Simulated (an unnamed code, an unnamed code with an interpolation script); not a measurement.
## CaSnO3 (R-3): what limits a Wannier interpolation of GW

Wanted: errors and cost of interpolated bands of CaSnO3 (R-3) under coarser or faulty settings.

Calculated with the unnamed code; maximally localised Wannier functions, LDA, plane waves, PAW; PAW set soft_1.

**1. The structure**

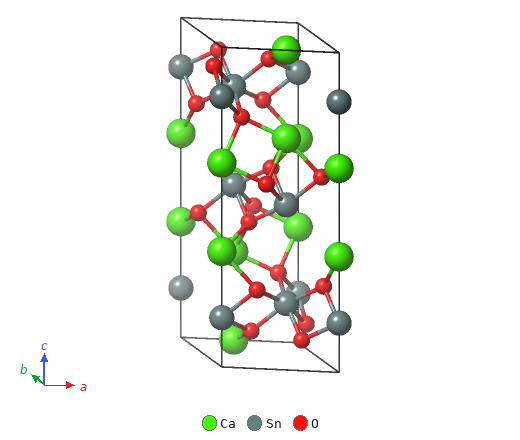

The cell as given, slightly off an axis (calcium green, tin teal, oxygen red). This picture shows the conventional cell, with its axes. Bonds to atoms that aren't drawn are left out. Some periodic images of atoms are drawn too.

Geometry: measured cell, ions relaxed with LDA. The runs that relaxed it are not among those shown.

**2. Wannier model on 8×8×8**

Localised functions give a small Hamiltonian that interpolates between mesh points at no cost.

Contents of input.yaml:

```yaml
crystal:
  lattice:
    - [2.7435189152, 1.5839713842, 5.0955018022]
    - [-2.7435189152, 1.5839713842, 5.0955018022]
    - [0.0, -3.1679427685, 5.0955018022]
  atoms:
    - { symbol: Ca, position: [0.6381912093, 0.6381912093, 0.6381912093] }
    - { symbol: Ca, position: [0.3618087907, 0.3618087907, 0.3618087907] }
    - { symbol: Sn, position: [0.8458501568, 0.8458501568, 0.8458501568] }
    - { symbol: Sn, position: [0.1541498432, 0.1541498432, 0.1541498432] }
    - { symbol: O, position: [0.7911651827, 0.0356002882, 0.4445919587] }
    - { symbol: O, position: [0.0356002882, 0.4445919587, 0.7911651827] }
    - { symbol: O, position: [0.4445919587, 0.7911651827, 0.0356002882] }
    - { symbol: O, position: [0.2088348173, 0.9643997118, 0.5554080413] }
    - { symbol: O, position: [0.9643997118, 0.5554080413, 0.2088348173] }
    - { symbol: O, position: [0.5554080413, 0.2088348173, 0.9643997118] }
kpoints:
  mp_grid: { grid: [4, 4, 4] }
hamiltonian:
  xc: lda
  pseudopotentials: { kind: paw, paw: { folder: soft_1 }, xc_functional: pbe }
scf:
  occupations: { method: fixed }
  n_extra_bands: 70
output:
  wannier:
    kmesh: [8, 8, 8]
    projections:
      - { species: O, l: p, shell: 2 }
      - { species: Sn, l: s, shell: 5 }
      - { species: Sn, l: p, shell: 5 }
    minimise: true
    write_hr: true
    seedname: w
    conv_tol: 1.0e-06
    max_iter: 20000
    stability_check: false
    disentanglement:
      window: [0.55, 19.73]
      frozen_window: [0.55, 13.36]
      conv_tol: 1.0e-08
```

Started as:

```sh
$ dft run input.yaml --threads 3 --pin off --max-ram 92160MiB --backend cuda --events-out ev --progress --plain --runs-dir out --devices 1 --max-vram 13GiB
```

Numbers of over 12 decimals in the logs are rounded to 6 here.

The log of the run:

```text
scf.n_extra_bands = 70 over 42 filled bands (N_el = 84.0): the run solves 112 bands
GPUs: using 1 of 1 available (devices: 1).
Engine: dft, x86_64-unknown-linux-gnu
Pseudopotentials: kind: paw
Pseudopotential: Ca, paw, valence charge 10, recommended cutoff 420 eV (normal), soft_1/Ca.paw
Pseudopotential: Sn, paw, valence charge 14, recommended cutoff 420 eV (normal), soft_1/Sn.paw
Pseudopotential: O, paw, valence charge 6, recommended cutoff 420 eV (normal), soft_1/O.paw
Functional definition: SPW92
  exchange = slater_x
  correlation = pw_c
device memory: the entry about to start is reckoned to put 4.6 GiB on a device that reports 44.8 GiB free (of which the cap on the GPU budget leaves the run 13.0 GiB)
GPU FFT provider: cuFFT
GPU libraries: cuBLAS 13.8.2, cuFFT 12.4.0, cuSOLVER 12.3.4
Crystal: 10 atoms, lattice volume = 132.860 Å³
Basis set: ecut = 420 eV, 2579 PW (Γ)
Bands: 112, of which v1, the nominal top of the filled ones, is band 42 counted from 1 (41 counted from 0)
Symmetry: 6 space group operations
Space group: R-3 (ITA 148), of the structure as read, at distance tolerance 5.1e-5 Å
k-points: 14 of 64
Non-local potential: Ca, projectors of the file, l = 0: 3, l = 1: 2, l = 2: 2
Non-local potential: Sn, projectors of the file, l = 0: 2, l = 1: 2, l = 2: 2, l = 3: 1
Non-local potential: O, projectors of the file, l = 0: 2, l = 1: 2, l = 2: 1
PAW form: soft (Blöchl's): semilocal exchange-correlation on the pseudo side does not see the compensation charge
PAW frozen core: Ca, regenerated for the run's functional, and the local potential with it (the file was generated under x = pbe(κ = 0.804, μ = 0.219515), c = pbe(β = 0.066725))
PAW frozen core: Sn, regenerated for the run's functional, and the local potential with it (the file was generated under x = pbe(κ = 0.804, μ = 0.219515), c = pbe(β = 0.066725))
PAW frozen core: O, regenerated for the run's functional, and the local potential with it (the file was generated under x = pbe(κ = 0.804, μ = 0.219515), c = pbe(β = 0.066725))
PAW one-centre angular grid: Ca, 110 points (default); XC on 64 Gauss nodes
PAW one-centre angular grid: Sn, 590 points (default); XC on 64 Gauss nodes
PAW one-centre angular grid: O, 110 points (default); XC on 64 Gauss nodes
Initial density: superposition of atomic densities (chi_scale 0.1, normalization cell, long waves kept (reshape's long-wave potential 0.04 eV rms))
Initial wavefunctions: pseudopotential atomic-orbital guess
GPU buffer pool allocated for 91125 grid points (all kernels)
GPU transforms: local potential and band sums: pruned to the plane-wave sphere, on 45×45×45
Functional: x = slater, c = lda
[...]
E_local      = -5495.309680  (includes V_loc(G=0)·N_el)
  E_nonlocal   = 813.001841
  E_hartree    = 2263.623373
  E_xc         = -926.696332
  E_vxc        = -1024.547627  (∫ρ·V_xc dr)
  E_paw        = -11014.966790  (= ΣΔE_a)
  E_vpaw       = -1074.435074  (= ΣTr[D̂ρ^β])
  E_aug_tail   = 0.005358  (compensation charges beyond the density's cutoff)
  E_ewald      = -6147.316623
  E_core_change = 1.997643  (= ΣΔE_core)
  E_smearing   = -0.000000  (= −TS)
  E_closure    = -0.000000  (closes the sum)
  Σ components = -18644.491279   (vs F -18644.491279, Δ=0.00e0)
--- Band table (eV; the first three rows and the last of 14) ---
  k-point 0: bands = [... 38 lower, 6.9363, 6.9363, 6.9760, 6.9760, 10.3574, 13.5356, 14.0236, 14.3402, ... 66 higher]
  k-point 1: bands = [... 38 lower, 6.8695, 6.9939, 7.0152, 7.1480, 11.3088, 13.3186, 13.7895, 14.0801, ... 66 higher]
  k-point 2: bands = [... 38 lower, 6.9702, 7.0024, 7.0159, 7.1436, 12.3785, 12.8986, 13.8726, 14.0195, ... 66 higher]
  k-point 13: bands = [... 38 lower, 6.9896, 6.9896, 7.1714, 7.1714, 11.7125, 13.3096, 13.8855, 14.5464, ... 66 higher]
Wannier search: line search 1 of at most 20000: gauge-dependent spread (as the search counts it) 9.0406716 Å², largest recent change 6.5e-1 Å² against conv_tol 1.0e-6 Å², 0 stops escaped
Wannier search: line search 100 of at most 20000: gauge-dependent spread (as the search counts it) 3.8959391 Å², largest recent change 4.1e-3 Å² against conv_tol 1.0e-6 Å², 0 stops escaped
Wannier search: line search 200 of at most 20000: gauge-dependent spread (as the search counts it) 3.7919206 Å², largest recent change 2.4e-4 Å² against conv_tol 1.0e-6 Å², 0 stops escaped
Wannier search: line search 300 of at most 20000: gauge-dependent spread (as the search counts it) 3.7833288 Å², largest recent change 3.3e-5 Å² against conv_tol 1.0e-6 Å², 0 stops escaped
Wannier search: line search 400 of at most 20000: gauge-dependent spread (as the search counts it) 3.7813756 Å², largest recent change 1.9e-5 Å² against conv_tol 1.0e-6 Å², 0 stops escaped
Wannier search: line search 500 of at most 20000: gauge-dependent spread (as the search counts it) 3.7797466 Å², largest recent change 1.6e-5 Å² against conv_tol 1.0e-6 Å², 0 stops escaped
Wannier search: line search 600 of at most 20000: gauge-dependent spread (as the search counts it) 3.7781073 Å², largest recent change 1.9e-5 Å² against conv_tol 1.0e-6 Å², 0 stops escaped
Wannier search: line search 700 of at most 20000: gauge-dependent spread (as the search counts it) 3.7764550 Å², largest recent change 1.9e-5 Å² against conv_tol 1.0e-6 Å², 0 stops escaped
[...]
Wannier search: line search 6700 of at most 20000: gauge-dependent spread (as the search counts it) 3.7244814 Å², largest recent change 1.5e-6 Å² against conv_tol 1.0e-6 Å², 0 stops escaped
Wannier search: line search 6800 of at most 20000: gauge-dependent spread (as the search counts it) 3.7243610 Å², largest recent change 1.1e-6 Å² against conv_tol 1.0e-6 Å², 0 stops escaped
Wannier search: line search 6900 of at most 20000: gauge-dependent spread (as the search counts it) 3.7242462 Å², largest recent change 1.3e-6 Å² against conv_tol 1.0e-6 Å², 0 stops escaped
Wannier search: line search 7000 of at most 20000: gauge-dependent spread (as the search counts it) 3.7241382 Å², largest recent change 1.2e-6 Å² against conv_tol 1.0e-6 Å², 0 stops escaped
[key lines of the parts left out:]
SCF converged after 8 iterations
Free energy (F): -18644.491279 eV
Fermi energy:    7.252064 eV
```

Run time: 3.1 min. Hardware: 1 × NVIDIA H100 80GB HBM3 (shared by 6 runs) with 3 threads of AMD EPYC 7R13 (Zen 3), shared host; peak memory 1.9 GiB; 3.4 min of CPU time.

This step gave:

```
gauge-invariant spread     : 43.75 Å²
diagonal spread            : 0.06828 Å²
off-diagonal spread        : 3.656 Å²
total spread               : 47.47 Å²
least projectability       : 0.3869
localisation steps         : 7040
disentanglement steps      : 377
r.m.s. interpolation error : 4.44e-4 eV
r.m.s. error near the gap  : 5.09e-4 eV
```

Near the gap the model misses directly solved bands by 0.5 meV r.m.s. and by 9 meV at most in the window tested. This tests the starting bands, not the corrections carried with them.

**3. Wannier model on 4×4×4**

input.yaml, as its differences from that of step 2:

```diff
@@ -26,3 +26,3 @@
   wannier:
-    kmesh: [8, 8, 8]
+    kmesh: [4, 4, 4]
     projections:
```

The log of the run:

```text
[...]
GPUs: using 1 of 1 available (devices: 1).
[...]
GPU FFT provider: cuFFT
GPU libraries: cuBLAS 13.8.2, cuFFT 12.4.0, cuSOLVER 12.3.4
Crystal: 10 atoms, lattice volume = 132.860 Å³
Basis set: ecut = 420 eV, 2579 PW (Γ)
Bands: 112, of which v1, the nominal top of the filled ones, is band 42 counted from 1 (41 counted from 0)
Symmetry: 6 space group operations
[...]
k-points: 14 of 64
[...]
GPU buffer pool allocated for 91125 grid points (all kernels)
[...]
SCF iter   1: F=—  HF=-18649.005470 eV  |F-HF|=—  |Δ(HF+E_count)|=         —  Δρ=7.27e-2  dr2=1.36e1  ethr=3.10e-3  ⟨swp⟩=5.3  Hψ=5859  notcnv=0  defer=937
[...]
SCF iter   8: F=-18644.491279 eV  HF=-18644.491279 eV  |F-HF|=3.65e-9  |Δ(HF+E_count)|=   2.70e-8  Δρ=5.23e-6  dr2=4.93e-8  ethr=1.19e-10  ⟨swp⟩=13.4  Hψ=12791  notcnv=0
SCF 1 converged in 8 iterations: F = -18644.491279 eV  dr2 = 4.93e-8
[...]
NSCF: frozen V_eff on 14 k-points
[...]
SCF converged after 8 iterations
Free energy (F): -18644.491279 eV
[...]
Internal energy: -18644.491279 eV  (E = F + TS)
E sigma→0 (E₀):  -18644.491279 eV
Fermi energy:    7.252064 eV
[...]
--- Band table (eV; the first three rows and the last of 14) ---
  k-point 0: bands = [... 38 lower, 6.9363, 6.9363, 6.9760, 6.9760, 10.3574, 13.5356, 14.0236, 14.3402, ... 66 higher]
  k-point 1: bands = [... 38 lower, 6.8695, 6.9939, 7.0152, 7.1480, 11.3088, 13.3186, 13.7895, 14.0801, ... 66 higher]
  k-point 2: bands = [... 38 lower, 6.9702, 7.0024, 7.0159, 7.1436, 12.3785, 12.8986, 13.8726, 14.0195, ... 66 higher]
  k-point 13: bands = [... 38 lower, 6.9896, 6.9896, 7.1714, 7.1714, 11.7125, 13.3096, 13.8855, 14.5464, ... 66 higher]
[...]
```

Wall time 19 s (1 × NVIDIA H100 80GB HBM3 (shared by 6 runs) with 3 threads); peak memory 1.1 GiB; 23 s of CPU time.

Numbers from this step:

| Property | Result |
| --- | --- |
| gauge-invariant spread | 38.63 Å² |
| diagonal spread | 0.05441 Å² |
| off-diagonal spread | 3.707 Å² |
| total spread | 42.40 Å² |
| least projectability | 0.3858 |
| localisation steps | 2324 |
| disentanglement steps | 75 |
| r.m.s. interpolation error | 0.003471 eV |
| r.m.s. error near the gap | 0.003876 eV |

Near the gap the model misses directly solved bands by 3.9 meV r.m.s. and by 54 meV at most in the window tested. This tests the starting bands, not the corrections carried with them.

Frozen up to 6.08 eV; above it the model need not follow the bands. The electronic bands at the labelled points (eV, zero at the valence-band top; v1 is the highest filled band, c1 the lowest empty one):

| point | v4 | v3 | v2 | v1 | c1 | c2 | c3 | c4 |
| --- | --- | --- | --- | --- | --- | --- | --- | --- |
| Γ | -0.34 | -0.34 | -0.30 | -0.30 | 3.08 | 6.26 | 7.72 | 9.94 |
| T | -0.28 | -0.28 | -0.10 | -0.10 | 4.44 | 6.04 | 6.73 | 9.65 |
| H2 | -0.36 | -0.32 | -0.26 | -0.12 | 5.18 | 5.49 | 7.64 | 8.34 |
| jump to H0 | -0.36 | -0.32 | -0.26 | -0.12 | 5.18 | 5.49 | 7.64 | 8.34 |
| L | -0.30 | -0.27 | -0.26 | -0.13 | 5.10 | 5.62 | 7.88 | 8.16 |
| Γ | -0.34 | -0.34 | -0.30 | -0.30 | 3.08 | 6.26 | 7.72 | 9.94 |
| S0 | -0.36 | -0.26 | -0.22 | -0.14 | 5.24 | 5.40 | 7.76 | 8.19 |
| jump to S2 | -0.36 | -0.26 | -0.22 | -0.14 | 5.24 | 5.40 | 7.76 | 8.19 |
| F | -0.50 | -0.45 | -0.21 | -0.21 | 4.97 | 5.56 | 7.91 | 8.37 |
| Γ | -0.34 | -0.34 | -0.30 | -0.30 | 3.08 | 6.26 | 7.72 | 9.94 |

The same for Kohn-Sham, solved directly:

| point | v4 | v3 | v2 | v1 | c1 | c2 | c3 | c4 |
| --- | --- | --- | --- | --- | --- | --- | --- | --- |
| Γ | -0.34 | -0.34 | -0.30 | -0.30 | 3.08 | 6.26 | 6.75 | 7.07 |
| T | -0.28 | -0.28 | -0.10 | -0.10 | 4.44 | 6.04 | 6.61 | 7.27 |
| H2 | -0.36 | -0.32 | -0.26 | -0.11 | 5.18 | 5.49 | 6.41 | 6.70 |
| H0 | -0.36 | -0.32 | -0.26 | -0.11 | 5.18 | 5.49 | 6.41 | 6.70 |
| L | -0.30 | -0.27 | -0.26 | -0.13 | 5.10 | 5.62 | 6.60 | 6.75 |
| Γ | -0.34 | -0.34 | -0.30 | -0.30 | 3.08 | 6.26 | 6.75 | 7.07 |
| S0 | -0.36 | -0.26 | -0.22 | -0.14 | 5.25 | 5.40 | 6.28 | 6.71 |
| S2 | -0.36 | -0.26 | -0.22 | -0.14 | 5.25 | 5.40 | 6.28 | 6.71 |
| F | -0.50 | -0.45 | -0.21 | -0.21 | 4.97 | 5.56 | 6.31 | 6.80 |
| Γ | -0.34 | -0.34 | -0.30 | -0.30 | 3.08 | 6.26 | 6.75 | 7.07 |

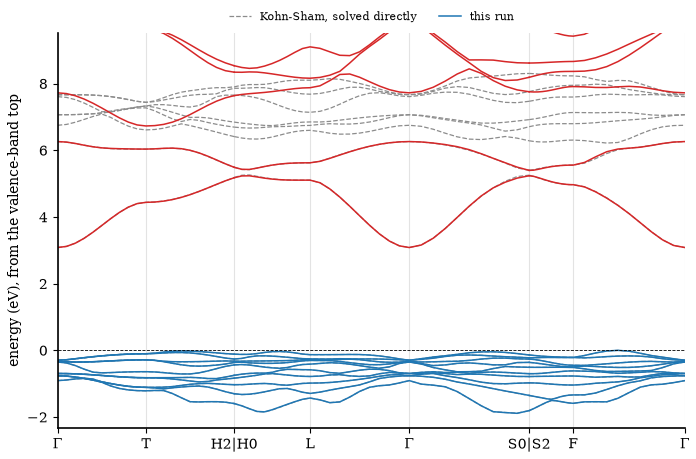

Electronic bands along the path; lines of filled and empty bands in two colours; dashed: Kohn-Sham, solved directly.

**4. A faulty Wannier input**

input.yaml, as its differences from that of step 3:

```diff
@@ -39,3 +39,3 @@
       window: [0.55, 19.73]
-      frozen_window: [0.55, 13.36]
+      frozen_window: [0.55, 19.23]
       conv_tol: 1.0e-08
```

The log of the run:

```text
scf.n_extra_bands = 70 over 42 filled bands (N_el = 84.0): the run solves 112 bands
GPUs: using 1 of 1 available (devices: 1).
Engine: dft, x86_64-unknown-linux-gnu
Pseudopotentials: kind: paw
Pseudopotential: Ca, paw, valence charge 10, recommended cutoff 420 eV (normal), soft_1/Ca.paw
Pseudopotential: Sn, paw, valence charge 14, recommended cutoff 420 eV (normal), soft_1/Sn.paw
Pseudopotential: O, paw, valence charge 6, recommended cutoff 420 eV (normal), soft_1/O.paw
Functional definition: SPW92
  exchange = slater_x
  correlation = pw_c
device memory: the entry about to start is reckoned to put 4.6 GiB on a device that reports 47.7 GiB free (of which the cap on the GPU budget leaves the run 13.0 GiB)
GPU FFT provider: cuFFT
GPU libraries: cuBLAS 13.8.2, cuFFT 12.4.0, cuSOLVER 12.3.4
Crystal: 10 atoms, lattice volume = 132.860 Å³
Basis set: ecut = 420 eV, 2579 PW (Γ)
Bands: 112, of which v1, the nominal top of the filled ones, is band 42 counted from 1 (41 counted from 0)
Symmetry: 6 space group operations
Space group: R-3 (ITA 148), of the structure as read, at distance tolerance 5.1e-5 Å
k-points: 14 of 64
Non-local potential: Ca, projectors of the file, l = 0: 3, l = 1: 2, l = 2: 2
Non-local potential: Sn, projectors of the file, l = 0: 2, l = 1: 2, l = 2: 2, l = 3: 1
Non-local potential: O, projectors of the file, l = 0: 2, l = 1: 2, l = 2: 1
PAW form: soft (Blöchl's): semilocal exchange-correlation on the pseudo side does not see the compensation charge
[...]
NSCF: frozen V_eff on 16 k-points
the Wannier pass solved 16 of the 64 points of its mesh, and has the states at the others by symmetry: states obtained by the crystal's operations at points that were solved too leave a residual of 4.62e-13 eV (read by the count's bands and the next), within 1.67e-5 eV
SCF converged after 8 iterations
Free energy (F): -18644.491279 eV
Harris-Foulkes:  -18644.491279 eV  (|F-HF|=3.65e-9)
Internal energy: -18644.491279 eV  (E = F + TS)
E sigma→0 (E₀):  -18644.491279 eV
Fermi energy:    7.252064 eV
--- Per-component energies (eV) ---
  E_band       = -392.867042
  E_kinetic    = 1861.169932
  E_local      = -5495.309680  (includes V_loc(G=0)·N_el)
  E_nonlocal   = 813.001841
  E_hartree    = 2263.623373
  E_xc         = -926.696332
  E_vxc        = -1024.547627  (∫ρ·V_xc dr)
  E_paw        = -11014.966790  (= ΣΔE_a)
  E_vpaw       = -1074.435074  (= ΣTr[D̂ρ^β])
  E_aug_tail   = 0.005358  (compensation charges beyond the density's cutoff)
  E_ewald      = -6147.316623
  E_core_change = 1.997643  (= ΣΔE_core)
  E_smearing   = -0.000000  (= −TS)
  E_closure    = -0.000000  (closes the sum)
  Σ components = -18644.491279   (vs F -18644.491279, Δ=0.00e0)
--- Band table (eV; the first three rows and the last of 14) ---
  k-point 0: bands = [... 38 lower, 6.9363, 6.9363, 6.9760, 6.9760, 10.3574, 13.5356, 14.0236, 14.3402, ... 66 higher]
  k-point 1: bands = [... 38 lower, 6.8695, 6.9939, 7.0152, 7.1480, 11.3088, 13.3186, 13.7895, 14.0801, ... 66 higher]
  k-point 2: bands = [... 38 lower, 6.9702, 7.0024, 7.0159, 7.1436, 12.3785, 12.8986, 13.8726, 14.0195, ... 66 higher]
  k-point 13: bands = [... 38 lower, 6.9896, 6.9896, 7.1714, 7.1714, 11.7125, 13.3096, 13.8855, 14.5464, ... 66 higher]
WARN: one of the run's output files is refused, and neither it nor the files that depend on it are written in full: <dir> frozen window holds 37 > num_wann = 26 bands at ik = 0 (ik counts from 0, the k-points of the .win, .mmn and .eig files from 1)
```

Run time: 6.7 s. Hardware: 1 × NVIDIA H100 80GB HBM3 (shared by 6 runs) with 3 threads; peak memory 1.1 GiB.

The run ended with an error after its SCF cycle had converged; no result of it is taken.

The fault put into this input: a frozen window with more states than functions.

**5. G0W0: 4×4×4 mesh, 554 empty bands, screening to 150 eV, PAW set soft_1 files**

Now the one-shot GW correction: screening in the RPA, then the self-energy of the levels asked for.

This step: G0W0 on LDA, plane waves, PAW; PAW set soft_1.

input.yaml, the sections that differ from step 4:

```yaml
scf:
  occupations: { method: fixed }
gw:
  n_empty_bands: 554
  ecut_chi: 150.0
  qp_bands: [v18, c2]
  screening: { model: contour_deformation }
# crystal, kpoints, hamiltonian: as in step 4
# output: removed
```

The log of the run:

```text
GPUs: using 1 of 1 available (devices: 1).
[...]
GPU FFT provider: cuFFT
GPU libraries: cuBLAS 13.8.2, cuFFT 12.4.0, cuSOLVER 12.3.4
Crystal: 10 atoms, lattice volume = 132.860 Å³
Basis set: ecut = 420 eV, 2579 PW (Γ)
Bands: 52, of which v1, the nominal top of the filled ones, is band 42 counted from 1 (41 counted from 0)
Symmetry: 6 space group operations
[...]
k-points: 14 of 64
[...]
0    32      6.2468   -24.6000     4.7794   -18.8622  0.7466     5.2718     5.2885  root
[...]
13    41      7.1714   -26.2108     4.3886   -21.0801  0.7541     6.4216     6.4293  root
    13    42      7.1714   -26.2108     4.3886   -21.0801  0.7541     6.4216     6.4293  root
    13    43     11.7125   -14.4816    -3.6728   -19.4772  0.8016    13.0502    13.0354  root
    13    44     13.3096   -12.7010    -4.4387   -18.6770  0.8020    14.8738    14.8468  root
[key lines of the parts left out:]
SCF converged after 9 iterations
Free energy (F): -18644.491279 eV
Fermi energy:    7.252103 eV
```

The job ended after 2.6 min (1 × NVIDIA H100 80GB HBM3 (shared by 6 runs) with 3 threads; peak memory 1.9 GiB; 4.8 min of CPU time).

The G0W0 gap on the mesh is 4.907 eV.

**6. G0W0: 2×2×2 mesh, 554 empty bands, screening to 150 eV, PAW set soft_1 files**

input.yaml, as its differences from that of step 5:

```diff
@@ -17,3 +17,3 @@
 kpoints:
-  mp_grid: { grid: [4, 4, 4] }
+  mp_grid: { grid: [2, 2, 2] }
 hamiltonian:
```

The log of the run:

```text
GPUs: using 1 of 1 available (devices: 1).
[...]
concurrent solve slots: 2 of 3 are kept, ahead of what memory takes: no pass of the eigensolver takes more rounds on 2
[...]
GPU FFT provider: cuFFT
GPU libraries: cuBLAS 13.8.2, cuFFT 12.4.0, cuSOLVER 12.3.4
Crystal: 10 atoms, lattice volume = 132.860 Å³
Basis set: ecut = 420 eV, 2579 PW (Γ)
[...]
0    32      6.2485   -24.6366     4.8325   -18.8613  0.7426     5.2878     5.3057  root
[...]
3    41      7.1734   -26.3085     4.4921   -21.0801  0.7487     6.4284     6.4372  root
     3    42      7.1734   -26.3085     4.4921   -21.0801  0.7487     6.4284     6.4372  root
     3    43     11.7130   -14.3398    -3.8272   -19.4765  0.7944    13.0428    13.0224  root
     3    44     13.3109   -12.6222    -4.5511   -18.6767  0.7948    14.8468    14.8143  root
[key lines of the parts left out:]
SCF converged after 9 iterations
Free energy (F): -18644.474949 eV
Fermi energy:    7.173446 eV
```

Wall time 11 s (1 × NVIDIA H100 80GB HBM3 (shared by 6 runs) with 3 threads); peak memory 1.3 GiB.

The G0W0 gap on the mesh is 4.972 eV.

(Continued in part 2 of 2.)

[Paths, hosts, dates, memory and timing lines, banners, echoed tables and standing remarks are left out of the program output.]

[Logs are printed without paths, hosts, clocks, repeated set-up lines and the standing remarks that a program may print on its own settings, such as how far it seeks lower states.]

[Runs of the session that timed out or met a known fault of the program may be left out.]

[Hosts, paths, dates, database ids (printed as entryN), source tags and the programs' standing remarks are cut or masked in the printed files.]
